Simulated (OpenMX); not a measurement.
# MgSi: 7 runs along one coordinate

System: MgSi (P4/mmm, 2 atoms in the cell).
Method: Kohn-Sham DFT of a periodic cell, PBE, OpenMX 2013 PBE set, no spin polarisation (OpenMX 3.8.5).

The 7 runs differ only in the geometry, by an even scaling of the cell at fixed fractional positions. The structure derives from a Materials Project entry.

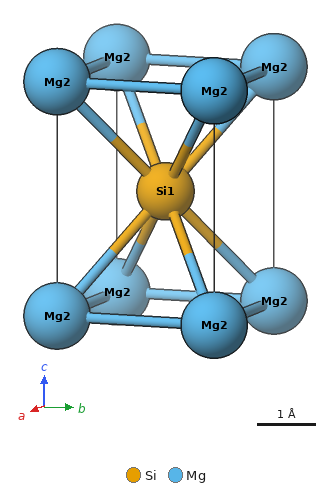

Figure 1. The structure of run 4 (ball-and-stick view of the cell of the calculation, seen slightly off an axis; atoms are numbered from 1 in the order of the input). An atom can appear more than once, as a periodic image.

## Input of run 4
```
System.CurrrentDirectory             ./
System.Name                          MgSi
DATA.PATH                            ./DFT_DATA13
level.of.stdout                      1
level.of.fileout                     1
Species.Number                       2
<Definition.of.Atomic.Species
  Si  Si7.0-s2p2d1           Si_PBE13
  Mg  Mg7.0-s3p2d1           Mg_PBE13
Definition.of.Atomic.Species>

Atoms.Number                         2
Atoms.SpeciesAndCoordinates.Unit     FRAC
<Atoms.SpeciesAndCoordinates
    1  Si    0.5000000000    0.5000000000    0.5000000000   2.000  2.000
    2  Mg    0.0000000000    0.0000000000    0.0000000000   4.000  4.000
Atoms.SpeciesAndCoordinates>

Atoms.UnitVectors.Unit               Ang
<Atoms.UnitVectors
     2.9083940000    0.0000000000    0.0000000000
     0.0000000000    2.9083940000    0.0000000000
     0.0000000000    0.0000000000    4.1034270000
Atoms.UnitVectors>

scf.XcType                           GGA-PBE
scf.SpinPolarization                 off
scf.ElectronicTemperature            580.226
scf.energycutoff                     500.0
scf.maxIter                          100
scf.EigenvalueSolver                 band
scf.Kgrid                            9 9 7
scf.Mixing.Type                      rmm-diisk
scf.Init.Mixing.Weight               0.05
scf.Min.Mixing.Weight                0.001
scf.Max.Mixing.Weight                0.3
scf.Mixing.History                   25
scf.Mixing.StartPulay                8
scf.criterion                        1.0e-8
scf.stress.tensor                    on
MD.Type                              nomd
```

Command:
```bash
openmx MgSi.dat -nt 1 > MgSi.std
```

Run 5 has the same physical settings and fractional positions; its lattice vectors (Å) are:
```
   2.927655    0.000000    0.000000
   0.000000    2.927655    0.000000
   0.000000    0.000000    4.130603
```

## Results, with one run withheld

```tsv
run	volume per atom (Å³)	free energy per atom, from the lowest run given (meV)
1	16.314	22.30
2	16.661	11.43
3	17.008	4.10
4	17.355	0.00
5	17.702	?
6	18.049	0.35
7	18.396	4.21
```

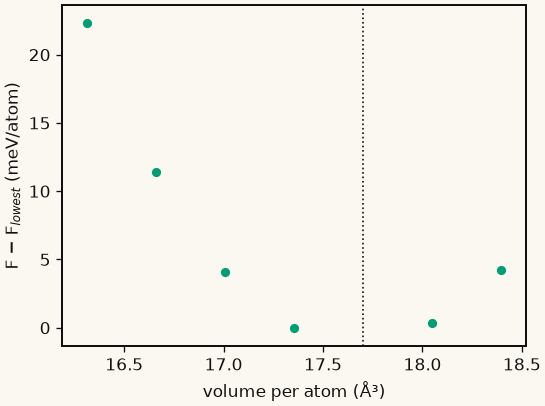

Figure 2. Free energy per atom of the runs given; the dotted line marks run 5.

Fit the runs given and predict run 5.

A cubic polynomial in V^(−2/3) (the Birch–Murnaghan form), fitted to the 6 runs given, misses them by at most 0.01 meV per atom. With x = V^(−2/3) − 0.14966 Å⁻², it reads F = 0.71537 + 1638.2 x + 3.5854e+05 x² + 57002 x³ (meV per atom). At run 5 it gives −1.15 meV per atom, and the run itself gives −1.15. The fit has its minimum at 17.675 Å³ per atom, where V d²F/dV² gives 62.7 GPa. Cell shape and fractional positions are held, so this is the stiffness under even scaling; the relaxed bulk modulus wasn't computed.

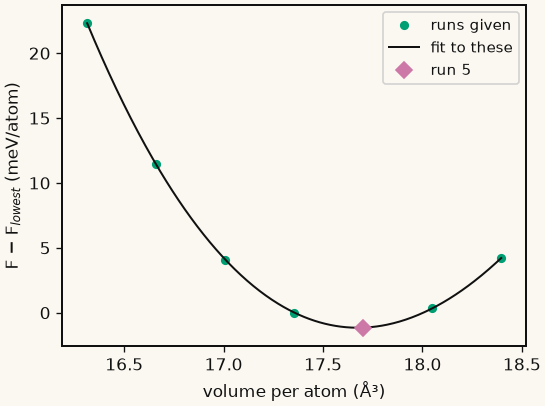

Figure 3. The fit and the withheld run.

## Some lines of the output (run 5)
```
[...]
  Cell_Volume =    238.918550274646 (Bohr^3)
        Total energy (Hartree) at MD = 1
   kloop=0
   kloop=1
   kloop=283
```

Notes: With a small basis of atomic orbitals these values can differ much from converged plane-wave results.

Cost: 7 timed runs behind this (PBE single point; inputs of 2 atoms) took 45 to 54 s of wall time each (median 51 s), on one thread of Arm Neoverse V2. The hosts were shared, so the times are rough.
